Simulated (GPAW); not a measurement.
AlAs (F-43m): refractive index against wavelength

The refractive index of AlAs (F-43m) below the direct gap (2.06 eV on the mesh) is read from one computed spectrum, n = √(Re ε).

Cell: a, b, c = 4.003, 4.003, 4.003 Å (primitive vectors), 2 atoms.

Method: GPAW 26.7.0, PBE, RPA, k-mesh 13×13×13, local fields up to 70 eV, Lorentzian half width 0.12 eV.

Launch of the response step: `OMP_NUM_THREADS=1 python df.py`. The run took 2.0 min, its band step included, on 1 thread of Arm Neoverse V1 (shared host).

| wavelength (nm) | photon energy E (eV) | n |
| --- | --- | --- |
| 3000 | 0.413 | 2.9356 |
| 2000 | 0.620 | 2.9508 |
| 1550 | 0.800 | 2.9697 |
| 1310 | 0.946 | 2.9891 |
| 1064 | 1.165 | ? |
| 850 | 1.459 | 3.0942 |

In the single-oscillator model n² − 1 = E₀E_d/(E₀² − E²), so 1/(n² − 1) = E₀/E_d − E²/(E₀E_d) is linear in E².

Working, on the rows shown:

| x = E² (eV²) | y = 1/(n² − 1) |
| --- | --- |
| 0.170801 | 0.131272 |
| 0.384302 | 0.129748 |
| 0.639837 | 0.127892 |
| 0.895757 | 0.126028 |
| 2.12762 | 0.116631 |

Means: x̄ = 0.84366, ȳ = 0.12631. Σ(x − x̄)(y − ȳ) = -0.01768, Σ(x − x̄)² = 2.357. Slope = -0.01768 / 2.357 = -0.007504; intercept = ȳ − slope · x̄ = 0.13265. Turned back into n, the line misses the rows shown by at most 0.0011.

Q: Predict the last column of the withheld row from the fit.

A: At x = 1.3578 the line gives y = 0.12246, that is 3.0276. The run gave 3.0262, so the interpolation is off by 0.0014, 0.9 % of the range in the table.

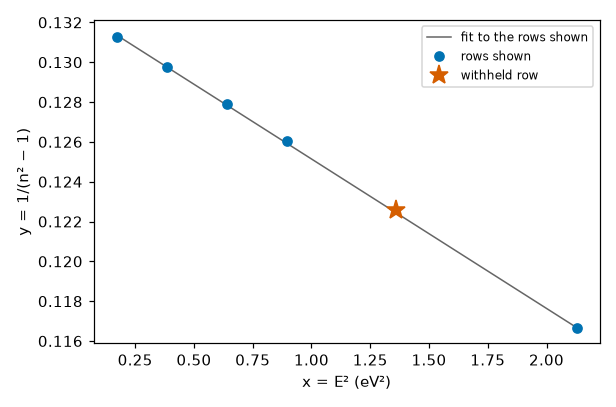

Refitted with all rows, the slope is -0.007483 and the intercept 0.13265. These give E₀ = √(intercept/−slope) = 4.21 eV and E_d = E₀/intercept = 31.7 eV; E₀ is 2.0 times the direct gap. The electronic limit at long wavelengths, without lattice vibrations, is n = √(1 + 1/intercept) = 2.922. Excitons are left out; PBE gaps are as a rule too small. The values come from a sum over the points of one k-mesh and carry its error, which grows as the direct gap shrinks. Spin-orbit coupling is left out.
